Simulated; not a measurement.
## Run report: TiPd, single-point calculation

The run: single-point calculation of TiPd (P2₁/m, 4 atoms in the cell). Method and program: DFT PBEsol, scalar-relativistic, plane waves, PAW, no spin polarisation.

The structure derives from a Materials Project entry. Figures and captions count atoms from 1; the log counts them from 0 in places.

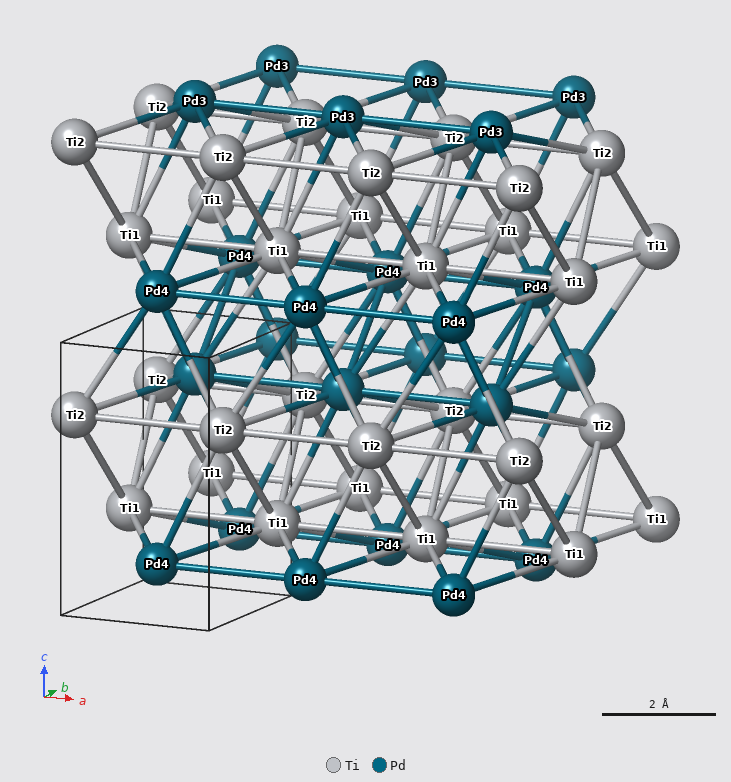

Figure 1. The structure as given in the input (ball-and-stick view of the cell of the calculation, repeated 3 × 2 × 2, seen slightly off an axis; atoms are numbered from 1 in the order of the input).

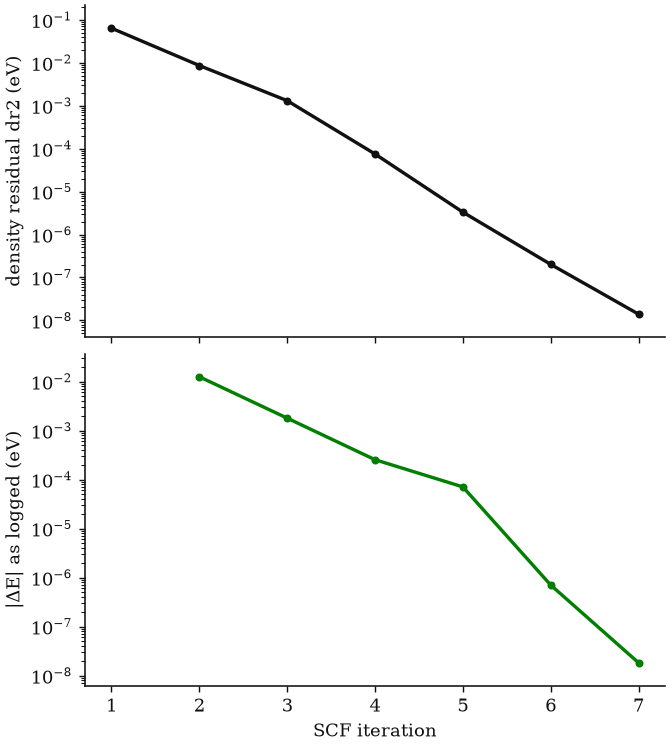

Figure 2. Convergence of the self-consistent field: density residual dr2 and size of the energy change against the SCF iteration. The residual falls at every step.

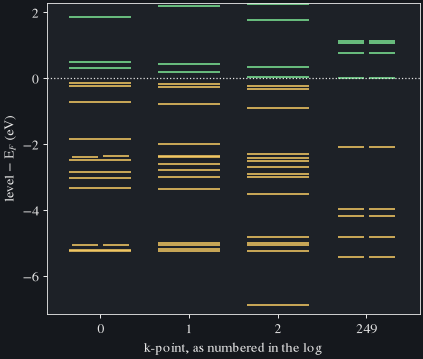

Figure 3. Kohn–Sham levels near the Fermi level (dotted) at the few k-points that the log prints; levels within 0.02 eV of each other stand side by side. The system is metallic on the full mesh.

The input that produced these results follows, with the program's output.

## Input
```yaml
crystal:
  lattice:
    - [2.7807849815, 0.0, 0.0]
    - [0.0, 4.55758651, 0.0]
    - [-0.2583873821, 0.0, 4.8843053403]
  atoms:
    - { symbol: Ti, position: [0.04521088, 0.75, 0.29967251] }
    - { symbol: Ti, position: [0.95478912, 0.25, 0.70032749] }
    - { symbol: Pd, position: [0.48819642, 0.75, 0.81553948] }
    - { symbol: Pd, position: [0.51180358, 0.25, 0.18446052] }
basis:
  ecutwfc: 420
  fft_grid_basis: typed
kpoints:
  mp_grid: { grid: [12, 8, 8] }
hamiltonian:
  xc: pbesol
  pseudopotentials: { kind: paw }
scf:
  occupations: { method: gaussian, width: 0.05 }
output:
  forces: true
  stress: true
  eigenvalues: true
  bader: true
  write_density: true
  volumetric_format: npy
```

Command:
```bash
dft run input.yaml --threads 1 --pin off --max-ram 2560MiB --backend cpu --events-out ev --progress --plain --runs-dir out
```

## Log
```
Engine: dft, aarch64-unknown-linux-gnu
Pseudopotentials: kind: paw
Pseudopotential: Ti, paw, valence charge 12, recommended cutoff 420 eV (normal), Ti.paw
Pseudopotential: Pd, paw, valence charge 18, recommended cutoff 420 eV (normal), Pd.paw
Functional definition: PBEsol
  exchange = pbesol_x
  correlation = pbesol_c
Crystal: 4 atoms, lattice volume = 61.902 Å³
Basis set: ecut = 420 eV, 1201 PW (Γ), exchange–correlation on 40×64×72 points (8 copies of the dense FFT grid, shifted against one another)
Bands: 36, of which v1, the nominal top of the filled ones, is band 30 counted from 1 (29 counted from 0)
Symmetry: 4 space group operations
Space group: P21/m (ITA 11), of the structure as read, at distance tolerance 4.0e-5 Å
k-points: 250 of 768
Non-local potential: Ti, projectors of the file, l = 0: 3, l = 1: 2, l = 2: 3, l = 3: 1
Non-local potential: Pd, projectors of the file, l = 0: 2, l = 1: 2, l = 2: 2, l = 3: 1
PAW form: soft (Blöchl's): semilocal exchange-correlation on the pseudo side does not see the compensation charge
PAW frozen core: Ti, regenerated for the run's functional, and the local potential with it (the file was generated under x = pbe(κ = 0.804, μ = 0.2195149727645171), c = pbe(β = 0.06672455060314922))
PAW frozen core: Pd, regenerated for the run's functional, and the local potential with it (the file was generated under x = pbe(κ = 0.804, μ = 0.2195149727645171), c = pbe(β = 0.06672455060314922))
PAW one-centre angular grid: Ti, 590 points (default); XC on 64 Gauss nodes
PAW one-centre angular grid: Pd, 590 points (default); XC on 64 Gauss nodes
Initial density: superposition of atomic densities (neutral atoms: chi_scale 0, normalization atom), corrected by the library's trained network
Initial wavefunctions: pseudopotential atomic-orbital guess
Functional: x = pbesol(κ = 0.804, μ = 0.12345679012345678), c = pbesol(β = 0.046)
SCF iter   1: F=—  HF=-18763.382801 eV  |F-HF|=—  |Δ(HF+E_count)|=         —  Δρ=1.09e-2  dr2=6.39e-2  ethr=1.77e-3  ⟨swp⟩=4.1  Hψ=29243  notcnv=0
preconditioner: auto → Kerker (q_TF=auto, 2.714 Å⁻¹)  [metal: Δε(μ)=0.003 eV  Ē_g=4.483 eV  σ=0.050 eV  W_gap=0.03  n_scr=20 (ndim 8)  ℏωp=25.0 eV  f_vac=0.000  D(μ)=4.93/eV (n_scr^D=62)]
SCF iter   2: F=—  HF=-18763.370342 eV  |F-HF|=—  |Δ(HF+E_count)|=   1.25e-2  Δρ=3.76e-3  dr2=8.62e-3  ethr=1.07e-4  ⟨swp⟩=2.5  Hψ=15785  notcnv=0  defer=300
SCF iter   3: F=—  HF=-18763.368552 eV  |F-HF|=—  |Δ(HF+E_count)|=   1.79e-3  Δρ=1.15e-3  dr2=1.31e-3  ethr=1.44e-5  ⟨swp⟩=2.0  Hψ=12066  notcnv=0  defer=300
SCF iter   4: F=—  HF=-18763.368298 eV  |F-HF|=—  |Δ(HF+E_count)|=   2.54e-4  Δρ=2.23e-4  dr2=7.51e-5  ethr=2.18e-6  ⟨swp⟩=2.0  Hψ=12117  notcnv=0  defer=300
SCF iter   5: F=—  HF=-18763.368227 eV  |F-HF|=—  |Δ(HF+E_count)|=   7.08e-5  Δρ=6.10e-5  dr2=3.32e-6  ethr=1.25e-7  ⟨swp⟩=2.0  Hψ=11991  notcnv=0  defer=300
SCF iter   6: F=—  HF=-18763.368226 eV  |F-HF|=—  |Δ(HF+E_count)|=   7.04e-7  Δρ=1.76e-5  dr2=2.02e-7  ethr=5.53e-9  ⟨swp⟩=2.0  Hψ=13416  notcnv=0  defer=300
SCF iter   7: F=-18763.368226 eV  HF=-18763.368226 eV  |F-HF|=7.33e-9  |Δ(HF+E_count)|=   1.83e-8  Δρ=4.75e-6  dr2=1.40e-8  ethr=1.67e-10  ⟨swp⟩=6.5  Hψ=31347  notcnv=0
SCF 1 converged in 7 iterations: F = -18763.368226 eV  dr2 = 1.40e-8
  greatest PAW one-centre occupation: 0.999 electrons in one spin orbital (limit 2), on the Ti atom at site 1 (counted from 0), in its partial waves of l = 0
SCF converged after 7 iterations
Free energy (F): -18763.368226 eV
Harris-Foulkes:  -18763.368226 eV  (|F-HF|=7.33e-9)
Internal energy: -18763.361986 eV  (E = F + TS)
E sigma→0 (E₀):  -18763.365106 eV
Entropy (-TS):   -0.006241 eV (-1.560 meV/atom)
Fermi energy:    17.392699 eV
--- Per-component energies (eV) ---
  E_band       = -623.261141
  E_kinetic    = 1571.828334
  E_local      = -5433.143231  (includes V_loc(G=0)·N_el)
  E_nonlocal   = 451.511453
  E_hartree    = 2226.081883
  E_xc         = -531.280172
  E_vxc        = -668.681408  (∫ρ·V_xc dr)
  E_paw        = -9412.014815  (= ΣΔE_a)
  E_vpaw       = -996.935617  (= ΣTr[D̂ρ^β])
  E_aug_tail   = 0.000651  (compensation charges beyond the density's cutoff)
  E_ewald      = -7637.229908
  E_core_change = 0.883817  (= ΣΔE_core)
  E_smearing   = -0.006241  (= −TS)
  E_closure    = -0.000000  (closes the sum)
  Σ components = -18763.368226   (vs F -18763.368226, Δ=0.00e0)
--- Forces (eV/Å), atoms counted from 1 ---
  atom   1  Ti     0.02614595     0.00000000     0.01922041
  atom   2  Ti    -0.02614595     0.00000000    -0.01922041
  atom   3  Pd     0.00514870     0.00000000     0.03344159
  atom   4  Pd    -0.00514870     0.00000000    -0.03344159
  max |Σ_I F_I| component: 6.94e-18 eV/Å
--- Stress (GPa, compression-positive) ---
       -4.144729       0.000000       0.008378
        0.000000      -4.000574       0.000000
        0.008378       0.000000      -3.876408
  P = ⅓ Tr σ = -4.0072 GPa (-40.072 kbar)
--- Band table (eV; the first three rows and the last of 250) ---
  k-point 0: bands = ["-67.6779", "-67.6690", "-39.5213", "-39.4933", "-33.4671", "-33.4229", "-33.3941", "-33.3801", "-33.2845", "-33.2751", "-15.9868", "-15.9633", "-15.8555", "-15.8453", "-15.4857", "-15.4717", "10.0714", "12.1483", "12.1708", "12.3361", "12.3402", "14.0585", "14.3757", "14.5671", "14.9068", "15.0151", "15.0301", "15.5587", "16.6767", "17.1632", "17.2441", "17.7016", "17.8912", "19.2585", "19.8314", "19.9307"]
  k-point 1: bands = ["-67.6779", "-67.6690", "-39.5214", "-39.4936", "-33.4669", "-33.4223", "-33.3943", "-33.3799", "-33.2845", "-33.2751", "-15.9858", "-15.9624", "-15.8591", "-15.8465", "-15.4857", "-15.4718", "10.1884", "12.1614", "12.2296", "12.3432", "12.3992", "14.0299", "14.3861", "14.6039", "14.7860", "15.0033", "15.0242", "15.3915", "16.6148", "17.1225", "17.2251", "17.5907", "17.8401", "19.5997", "19.7740", "19.8318"]
  k-point 2: bands = ["-67.6778", "-67.6690", "-39.5215", "-39.4943", "-33.4664", "-33.4207", "-33.3948", "-33.3794", "-33.2845", "-33.2751", "-15.9832", "-15.9599", "-15.8682", "-15.8494", "-15.4858", "-15.4721", "10.5231", "12.1601", "12.3393", "12.4062", "12.5794", "13.8918", "14.4024", "14.4776", "14.6964", "14.8995", "14.9729", "15.1126", "16.5074", "17.0619", "17.1669", "17.4424", "17.7483", "19.1612", "19.6394", "19.7595"]
  k-point 249: bands = ["-67.6576", "-67.6576", "-39.4394", "-39.4394", "-33.4773", "-33.4773", "-33.4321", "-33.4321", "-33.3591", "-33.3591", "-16.0036", "-16.0036", "-15.9226", "-15.9226", "-15.7856", "-15.7856", "11.9666", "11.9666", "12.5901", "12.5901", "13.2084", "13.2084", "13.4392", "13.4392", "15.3048", "15.3048", "17.4041", "17.4041", "18.1557", "18.1557", "18.4799", "18.4799", "18.5374", "18.5374", "19.7161", "19.7161"]
--- Bader charges: 4 sites ---
  site symbol  charge [e]  shift [e]
     0     Ti      1.2011     0.0039
     1     Ti      1.2011     0.0039
     2     Pd     -1.2011     0.0039
     3     Pd     -1.2011     0.0039
  estimated error of the sums over rays = 6.3e-4 e
```

## Results in brief

```tsv
quantity	value
outcome	converged
space group (tolerance 0.01 Å)	P2₁/m (11)
electrons treated	60
free energy	−18763.3682 eV
Fermi energy	17.393 eV
gap on the k-point mesh	none (metallic)
pressure	−4.01 GPa
largest force (length of the vector)	0.034 eV/Å
hardware	1 thread of Arm Neoverse N1, 98 GiB of memory available, shared host
wall time	90 s
peak memory	0.6 GiB
```
